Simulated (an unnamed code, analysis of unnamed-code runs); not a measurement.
# Migration in CsBr (Pm-3m): F_i hop between interstitial places, charge 0, part 4 of 4

Wanted: path and barrier of a jump of F in CsBr (Pm-3m) at charge 0. The case: F_i hop between interstitial places, in a cell of 32 host atoms with 1 F put in.

unnamed code; plane-wave PAW DFT, PBE; nudged elastic band between two relaxed defect structures.

So far, barrier forward (eV): step 4 (nudged elastic band, charge 0) 0.350.

### 5. Single point at the top of the path, PBE

A single point at the top of the band gives the levels near the gap and the populations there.

This step: plane-wave PAW DFT, PBE; single point of a defect supercell on a structure of the PBE path.

q0_M1.top.probe/input.yaml reads:

```yaml
crystal:
  lattice:
    - [0.0, 8.77293636, 8.77293636]
    - [8.77293636, 0.0, 8.77293636]
    - [8.77293636, 8.77293636, 0.0]
  atoms:
    - { symbol: Cs, position: [0.001595, -0.00479485, -0.00117514] }
    - { symbol: Cs, position: [0.25011347, 0.24657444, 0.24721513] }
[... 5 atom lines left out ...]
    - { symbol: Br, position: [0.36673736, 0.36618807, 0.88433589] }
[... 3 atom lines left out ...]
    - { symbol: Br, position: [0.3786181, 0.87005471, 0.37583882] }
    - { symbol: Cs, position: [-3.12e-05, 0.49490404, 0.49966485] }
    - { symbol: Cs, position: [0.25743041, 0.74136588, 0.74664427] }
[... 5 atom lines left out ...]
    - { symbol: Br, position: [0.88732181, 0.36603741, 0.36377659] }
[... 1 atom line left out ...]
    - { symbol: Cs, position: [0.75363199, 0.23626245, 0.75084799] }
    - { symbol: Br, position: [0.62645599, 0.12028354, 0.623704] }
[... 1 atom line left out ...]
    - { symbol: Cs, position: [0.50251816, 0.49496454, -0.00285368] }
    - { symbol: Cs, position: [0.74948518, 0.74123754, 0.25463851] }
[... 2 atom lines left out ...]
    - { symbol: Cs, position: [0.49533101, 0.4887349, 0.49262637] }
[... 1 atom line left out ...]
    - { symbol: Br, position: [0.629151, 0.67461086, 0.62584463] }
[... 1 atom line left out ...]
    - { symbol: F, position: [0.62167811, 0.49750972, 0.61844943] }
basis:
  ecutwfc: 420
  xc_grid: 2
hamiltonian:
  xc: pbe
kpoints:
  mp_grid: { grid: [1, 1, 1] }
magnetization:
  spin_polarized: true
  initial_magnetization: 1
  spin_locking: { lock_magnetization: hard }
scf:
  occupations: { method: fixed }
  max_iter: 60
output:
  forces: true
  eigenvalues: true
  eigenstates: { localisation: true }
  populations: true
  write_density: true
  write_potential: true
  volumetric_format: npy
  elf: true
checkpoint:
  write: "../q0_M1.top.probe.run"
  compress: false
  write_wavefunctions: false
  write_every: 100000
```

Run with:

```console
$ dft run input.yaml --threads 4 --pin off --max-ram 7536MiB --backend cpu --events-out ev --progress --plain --runs-dir out
```

Numbers of over 12 decimals in the logs are rounded to 6 here.

Log:

```text
[...]
Crystal: 33 atoms, lattice volume = 1350.408 Å³
Basis set: ecut = 420 eV, 26469 PW (Γ), exchange–correlation on 180×180×180 points (8 copies of the dense FFT grid, shifted against one another)
Bands: 165, of which v1, the nominal top of the filled ones, is band 132 counted from 1 (131 counted from 0)
Symmetry: 1 space group operations
[...]
k-points: 1
[...]
Starting moments: Σ|m| = 1 μB on 33 of 33 sites
[...]
SCF iter   1: F=—  HF=-136176.922000 eV  |F-HF|=—  |Δ(HF+E_count)|=         —  Δρ=6.39e-2 (↑6.39e-2 ↓6.33e-2)  dr2=4.28e2  dr2_m=7.47e-3  M=1.000 μB ∫|m|=1.010 μB  β_m=0.30  ethr=3.10e-3  ⟨swp⟩=8.0  Hψ=1266  notcnv=0  defer=66
[...]
[... 2 atoms left out ...]
  atom  29  Cs     0.00446279     0.00352259     0.00484295
  [... 1 atom left out ...]
  atom  31  Br     0.00058512    -0.00704601    -0.00053582
  [... 1 atom left out ...]
  atom  33  F      0.00058409     0.00746294     0.00032767
  max |Σ_I F_I| component: 1.00e-4 eV/Å
--- Band table (eV) ---
[...]
--- Löwdin populations: 33 sites ---
  site symbol       q [e]    m [muB]
     0     Cs      8.2489     0.0004
     1     Cs      8.2485    -0.0000
  [... 5 atoms left out ...]
     7     Br      7.6716     0.0057
  [... 5 atoms left out ...]
    13     Cs      8.2414    -0.0004
  [... 5 atoms left out ...]
    19     Br      7.6715     0.0057
  [... 1 atom left out ...]
    21     Cs      8.2282     0.0023
    22     Br      7.6766    -0.0000
  [... 1 atom left out ...]
    24     Cs      8.2431    -0.0004
    25     Cs      8.2415    -0.0004
  [... 2 atoms left out ...]
    28     Cs      8.2271     0.0036
  [... 1 atom left out ...]
    30     Br      7.1974     0.5816
  [... 1 atom left out ...]
    32      F      7.5648     0.3247
  spilling = 0.004604 (of n_electrons = 263.000000)
[key lines of the parts left out:]
SCF converged after 13 iterations
Magnetization: 1.0000 μB (132.0000 up, 131.0000 down)
Free energy (F): -136125.788118 eV
Fermi energy:    2.661175 (↑ 2.661175, ↓ 2.622530) eV
```

Wall time 27 s (4 threads of Arm Neoverse V1, shared host); peak memory 1.9 GiB.

Numbers from this step:

| Item | Value |
| --- | --- |
| free energy | -136125.7881 eV |
| total moment | 1 μB |
| integral of the absolute spin density | 1.081 μB |
| spin contamination | 0.001947 |

From eigenstates.tsv, first k-point; energies on the run's zero. The participation number counts the atoms that a state is spread over, of 33; bands count from 0.

```
spin  band  energy (eV)  occupation  participation  largest share on  share
down   125        2.501        1.00           11.2               Br3   0.16
down   126        2.533        1.00            6.1              Br11   0.30
down   127        2.578        1.00           10.5               Br3   0.17
down   128        2.618        1.00           11.1              Br11   0.16
down   129        2.620        1.00           11.9              Br11   0.14
down   130        2.623        1.00            9.7              Br20   0.12
down   131        3.476        0.00            2.5              Br31   0.55
down   132        6.911        0.00           32.1               Cs6   0.04
down   133        7.598        0.00           24.9               Cs6   0.06
down   134        7.654        0.00           27.7              Cs10   0.05
down   135        7.822        0.00           27.4              Cs30   0.05
  up   126        2.529        1.00            5.8              Br11   0.31
  up   127        2.561        1.00           11.2               Br3   0.17
  up   128        2.604        1.00           16.1              Br11   0.09
  up   129        2.615        1.00           11.1              Br11   0.16
  up   130        2.619        1.00            8.7              Br20   0.13
  up   131        2.661        1.00           11.4              Br31   0.16
  up   132        6.907        0.00           32.1              Cs14   0.04
  up   133        7.595        0.00           25.1               Cs6   0.06
  up   134        7.651        0.00           27.8              Cs10   0.05
  up   135        7.821        0.00           27.4              Cs30   0.05
  up   136        7.891        0.00           25.3               Cs2   0.07
```

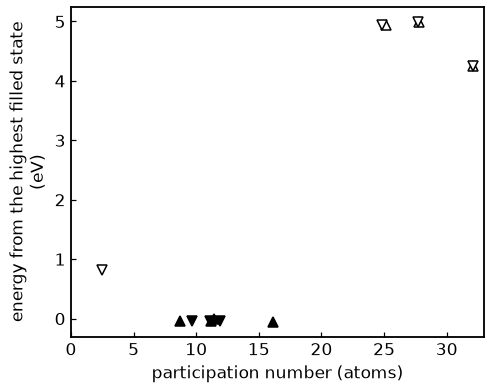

States next to the filling edge at the first k-point: energy against spread. Filled marks are occupied, open marks empty; triangles up and down are the spins.

Under PBE at the zone centre alone, the highest filled state is spin up, spread over 11 of 33 atoms, and the lowest empty one, 0.81 eV above it, is spin down, spread over 2 of 33 atoms.

Löwdin populations of the atoms near the centre, and their excess over far atoms of the same element, which can also hold differences between inequivalent host sites (the log counts sites from 0):

```
atom  distance from the centre (Å)  electrons  excess
 F33                          0.69      7.565       -
Cs22                          2.41      8.228  -0.020
Cs29                          2.50      8.227  -0.021
Br31                          2.97      7.197  -0.474
 Br8                          3.33      7.672   0.000
Br20                          3.36      7.672   0.000
Br23                          3.93      7.677   0.005
Cs14                          4.35      8.241  -0.007
```

The largest moments in the atoms' spheres: Br31 0.34, F33 0.32, Br28 0.02, Br16 0.02, Cs30 0.01, Br20 0.01 μB.

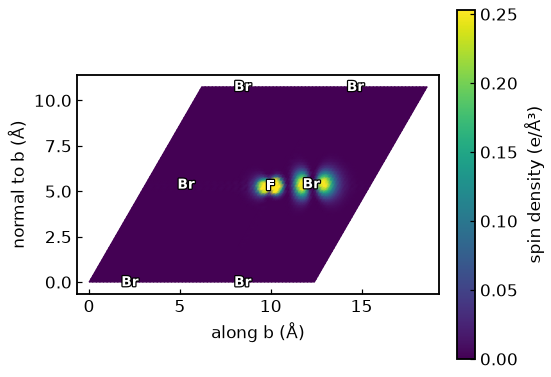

Spin density in the bc plane at fractional x = 0.625, through the centre, with atoms of Br and F within 0.45 Å of it.

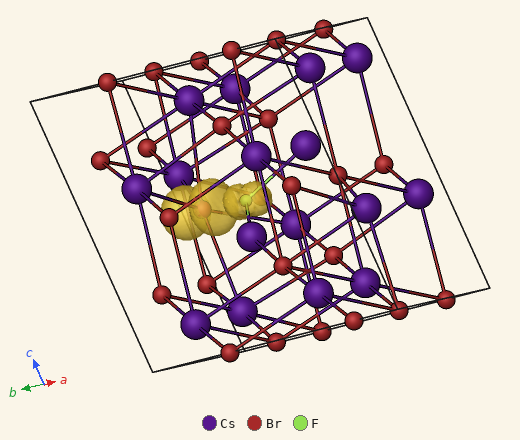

Surface of spin density = 0.029 e/Å³, which holds about 70 % of the integral of its size.

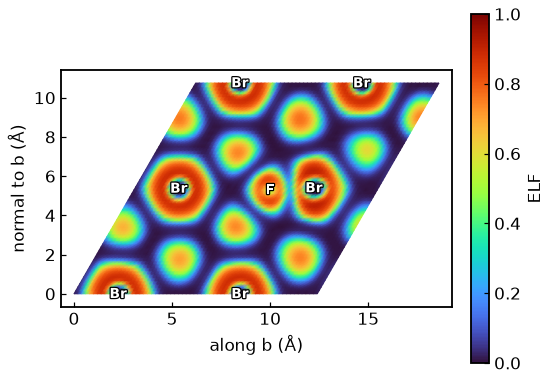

ELF in the bc plane at fractional x = 0.625, through the centre, with atoms of Br and F within 0.45 Å of it. It is the smooth field of the valence electrons, not physical close to the nuclei.

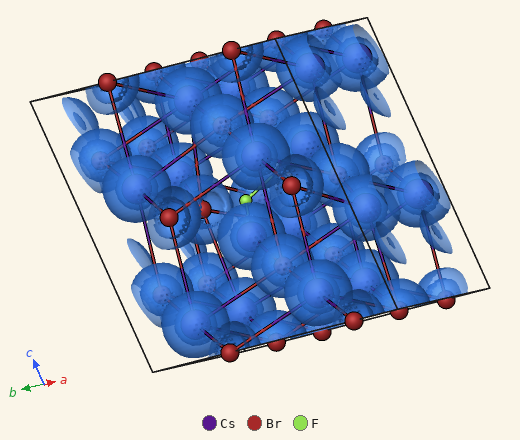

Surface of ELF = 0.84.

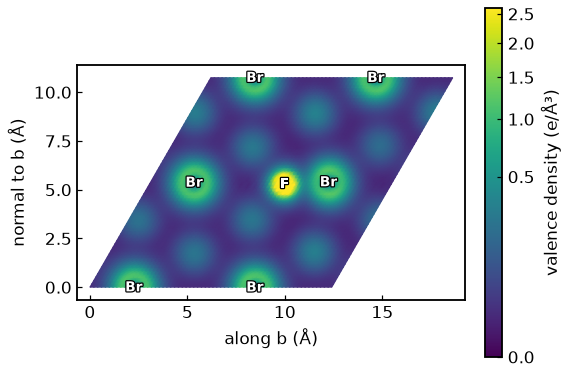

Valence density in the bc plane at fractional x = 0.625, through the centre, with atoms of Br and F within 0.45 Å of it. It is the smooth field of the valence electrons, not physical close to the nuclei. The colour scale is stretched toward low values.

### 6. Band with another choice: loose force tolerance

A loose tolerance shows how early the barrier settles.

This step: plane-wave PAW DFT, PBE; nudged elastic band between two relaxed defect structures.

q0_M1.try0/input.yaml reads:

```yaml
crystal:
  lattice:
    - [0.0, 8.77293636, 8.77293636]
    - [8.77293636, 0.0, 8.77293636]
    - [8.77293636, 8.77293636, 0.0]
  atoms:
    - { symbol: Cs, position: [-0.00442729, -0.0037458, 0.00058414] }
    - { symbol: Cs, position: [0.25257854, 0.24386229, 0.24789221] }
    - { symbol: Br, position: [0.13509772, 0.1108253, 0.11534825] }
    - { symbol: Br, position: [0.37272151, 0.37365244, 0.37785307] }
    - { symbol: Cs, position: [0.00267777, -0.00654707, 0.4979515] }
    - { symbol: Cs, position: [0.24974368, 0.25057564, 0.74628292] }
    - { symbol: Br, position: [0.1231873, 0.12304011, 0.6254901] }
    - { symbol: Br, position: [0.37553066, 0.37340171, 0.87469047] }
    - { symbol: Cs, position: [0.00250699, 0.49393335, -0.00229823] }
    - { symbol: Cs, position: [0.24989168, 0.74189022, 0.25490826] }
    - { symbol: Br, position: [0.12323414, 0.62127948, 0.1272964] }
    - { symbol: Br, position: [0.3757392, 0.87047322, 0.37755957] }
    - { symbol: Cs, position: [-0.01123363, 0.4965226, 0.50094987] }
    - { symbol: Cs, position: [0.23237322, 0.7503474, 0.75431874] }
    - { symbol: Br, position: [0.12620268, 0.62008164, 0.62403673] }
    - { symbol: Br, position: [0.38400164, 0.86193587, 0.86628215] }
    - { symbol: Cs, position: [0.50400778, -0.00372544, 0.00064388] }
    - { symbol: Cs, position: [0.75231598, 0.24376869, 0.24770305] }
    - { symbol: Br, position: [0.62622444, 0.12019163, 0.12392375] }
    - { symbol: Br, position: [0.89767069, 0.34860837, 0.35260953] }
    - { symbol: Cs, position: [0.49614404, 0.0137255, 0.49075832] }
    - { symbol: Cs, position: [0.74951516, 0.25738829, 0.73993258] }
    - { symbol: Br, position: [0.62487936, 0.12285533, 0.6256589] }
    - { symbol: Br, position: [0.8728983, 0.37332346, 0.87472592] }
    - { symbol: Cs, position: [0.49606279, 0.48668541, 0.01802246] }
    - { symbol: Cs, position: [0.74956875, 0.73577629, 0.26147615] }
    - { symbol: Br, position: [0.62480224, 0.62140036, 0.12714986] }
    - { symbol: Br, position: [0.87272045, 0.87056165, 0.37748911] }
    - { symbol: Cs, position: [0.51063408, 0.49631466, 0.50094707] }
    - { symbol: Cs, position: [0.7595739, 0.75027698, 0.75432816] }
    - { symbol: Br, position: [0.57647176, 0.66991335, 0.67398215] }
    - { symbol: Br, position: [0.87263176, 0.87362729, 0.87788553] }
    - { symbol: F, position: [0.7214404, 0.5253913, 0.5290369] }
basis:
  ecutwfc: 420
  xc_grid: 2
hamiltonian:
  xc: pbe
kpoints:
  mp_grid: { grid: [1, 1, 1] }
magnetization:
  spin_polarized: true
  initial_magnetization: 1
  spin_locking: { lock_magnetization: hard }
scf:
  occupations: { method: fixed }
  max_iter: 60
output:
  forces: true
neb:
  images: 5
  f_tol: 0.3
  climbing: true
  initial_path: idpp
  max_iterations: 30
  order_check: false
  final_atoms:
    - { symbol: Cs, position: [0.00341878, -0.00367621, -0.00765577] }
    - { symbol: Cs, position: [0.25059041, 0.24351164, 0.25008363] }
[... 5 atom lines left out ...]
    - { symbol: Br, position: [0.35490702, 0.34780146, 0.89548133] }
[... 3 atom lines left out ...]
    - { symbol: Br, position: [0.38066868, 0.87030975, 0.37299269] }
    - { symbol: Cs, position: [0.02154159, 0.48581635, 0.49317401] }
    - { symbol: Cs, position: [0.26526227, 0.73464986, 0.746938] }
[... 5 atom lines left out ...]
    - { symbol: Br, position: [0.87737502, 0.37359408, 0.37300881] }
[... 1 atom line left out ...]
    - { symbol: Cs, position: [0.74169339, 0.25826239, 0.74689933] }
    - { symbol: Br, position: [0.62837089, 0.12271314, 0.62203138] }
[... 1 atom line left out ...]
    - { symbol: Cs, position: [0.5034905, 0.49644845, -0.01485444] }
    - { symbol: Cs, position: [0.75720679, 0.75012078, 0.22886698] }
[... 2 atom lines left out ...]
    - { symbol: Cs, position: [0.50345467, 0.49643678, 0.50871596] }
[... 1 atom line left out ...]
    - { symbol: Br, position: [0.67792883, 0.67087125, 0.57246336] }
[... 1 atom line left out ...]
    - { symbol: F, position: [0.53285454, 0.52589385, 0.71754996] }
```

Log:

```text
[...]
parallel-image band execution: 3 concurrent image workers
NEB image 0
Crystal: 33 atoms, lattice volume = 1350.408 Å³
Basis set: ecut = 420 eV, 26469 PW (Γ), exchange–correlation on 180×180×180 points (8 copies of the dense FFT grid, shifted against one another)
Bands: 165, of which v1, the nominal top of the filled ones, is band 132 counted from 1 (131 counted from 0)
Symmetry: 1 space group operations
k-points: 1
[...]
Starting moments: Σ|m| = 1 μB on 33 of 33 sites
[...]
SCF iter   1: F=—  HF=-136172.184578 eV  |F-HF|=—  |Δ(HF+E_count)|=         —  Δρ=6.40e-2 (↑6.40e-2 ↓6.33e-2)  dr2=4.19e2  dr2_m=1.10e-2  M=1.000 μB ∫|m|=1.017 μB  β_m=0.30  ethr=3.10e-3  ⟨swp⟩=10.0  Hψ=1574  notcnv=0  defer=58
[...]
SCF iter  14: F=-136126.137628 eV  HF=-136126.137628 eV  |F-HF|=4.34e-9  |Δ(HF+E_count)|=   3.87e-9  Δρ=5.30e-7 (↑2.43e-7 ↓5.30e-7)  dr2=6.80e-9  dr2_m=3.41e-10  M=1.000 μB ∫|m|=1.097 μB  ethr=2.03e-11  ⟨swp⟩=2.0  Hψ=933  notcnv=0
SCF 1 converged in 14 iterations: F = -136126.137628 eV  dr2 = 6.80e-9
[...]
NEB image 6
[...]
SCF 2 converged in 14 iterations: F = -136126.138342 eV  dr2 = 4.33e-9
[...]
NEB end point (image 0): max|allowed force component| = 1.216e-2 eV/Å (the criterion of neb.relax_end_points is 6.000e-2)
NEB end point (image 6): max|allowed force component| = 4.642e-3 eV/Å (the criterion of neb.relax_end_points is 6.000e-2)
NEB image 1
[...]
5    2.5642      0.093961                          7.001e-2    +1.0000      1.0836
      6    3.0782     -0.000714                                 —    +1.0000      1.0841
  climbing-image geometry (image 3):
  cell:  # Å, volume = 1350.4078 Å³
    - [0.0, 8.77293636, 8.77293636]
    - [8.77293636, 0.0, 8.77293636]
    - [8.77293636, 8.77293636, 0.0]
  atoms:
    - { symbol: Cs, position: [0.001192, -0.003849, -0.001659] }
    - { symbol: Cs, position: [0.250902, 0.243905, 0.248239] }
    - { symbol: Br, position: [0.126646, 0.112681, 0.124089] }
    - { symbol: Br, position: [0.373738, 0.375272, 0.370791] }
    - { symbol: Cs, position: [0.003558, -0.004402, 0.498694] }
    - { symbol: Cs, position: [0.250531, 0.246721, 0.749186] }
    - { symbol: Br, position: [0.125151, 0.121565, 0.624874] }
    - { symbol: Br, position: [0.366745, 0.362659, 0.884484] }
    - { symbol: Cs, position: [0.002699, 0.492498, -2.440305567508183e-6] }
    - { symbol: Cs, position: [0.252802, 0.744503, 0.249935] }
    - { symbol: Br, position: [0.126730, 0.621640, 0.123955] }
    - { symbol: Br, position: [0.378650, 0.870014, 0.375788] }
    - { symbol: Cs, position: [0.003470, 0.492927, 0.497979] }
    - { symbol: Cs, position: [0.252675, 0.742110, 0.748951] }
    - { symbol: Br, position: [0.127366, 0.620904, 0.623759] }
    - { symbol: Br, position: [0.381256, 0.868300, 0.869838] }
[...]
- { symbol: Cs, position: [0.500796, 0.493155, 0.000232] }
    - { symbol: Cs, position: [0.751802, 0.742282, 0.249403] }
    - { symbol: Br, position: [0.626520, 0.620892, 0.124640] }
    - { symbol: Br, position: [0.872824, 0.868597, 0.378243] }
    - { symbol: Cs, position: [0.498342, 0.491863, 0.495978] }
    - { symbol: Cs, position: [0.761958, 0.751703, 0.759364] }
    - { symbol: Br, position: [0.628785, 0.685063, 0.625059] }
    - { symbol: Br, position: [0.879634, 0.871142, 0.876746] }
    - { symbol: F, position: [0.618949, 0.510301, 0.615074] }
[key lines of the parts left out:]
SCF converged after 9 iterations
Magnetization: 1.0000 μB (132.0000 up, 131.0000 down)
Free energy (F): -136125.747987 eV
Fermi energy:    2.697968 (↑ 2.697968, ↓ 2.639508) eV
```

The job ended after 6.6 min (4 threads; peak memory 5 GiB).

The run converged with other settings, drawn as a test and not checked for convergence; the results below rest on the first set.

What was changed: loose force tolerance.

Its highest image lies 0.39 eV above the start; the sound band gave 0.35 eV.

### 7. Outcome

| Quantity | Value |
| --- | --- |
| barrier forward | 0.35 eV |
| barrier backward | 0.35 eV |
| end less start | 0.00 eV |
| hop length | 2.34 Å |
| band iterations, as the log counts them | 4 |

What this shows: The top of the band lies 0.35 eV above the start and 0.35 eV above the end, which are alike in energy and neighbours. With an assumed prefactor of 1e13 per second it gives one hop a second along this one path at about 140 K; whether such hops link up through the crystal wasn't checked. At the top F33 stands 2.29 Å from its nearest Br, 0.25 Å closer than at the start. The order of the top as a saddle was not checked for all atoms, so a bent path could be lower. Keep in mind: sampling at the zone centre alone can move energies of charged and open-shell states by tenths of an eV or more in cells of this size; PBE makes the gap too small and tends to spread out bound carriers; spin–orbit coupling, which can matter with heavy atoms, is left out.

[Logs are printed without paths, hosts, clocks, repeated set-up lines and the standing remarks that a program may print on its own settings, such as how far it seeks lower states.]

[Hosts, paths, dates, database ids (printed as entryN), source tags and the programs' standing remarks are cut or masked in the printed files.]
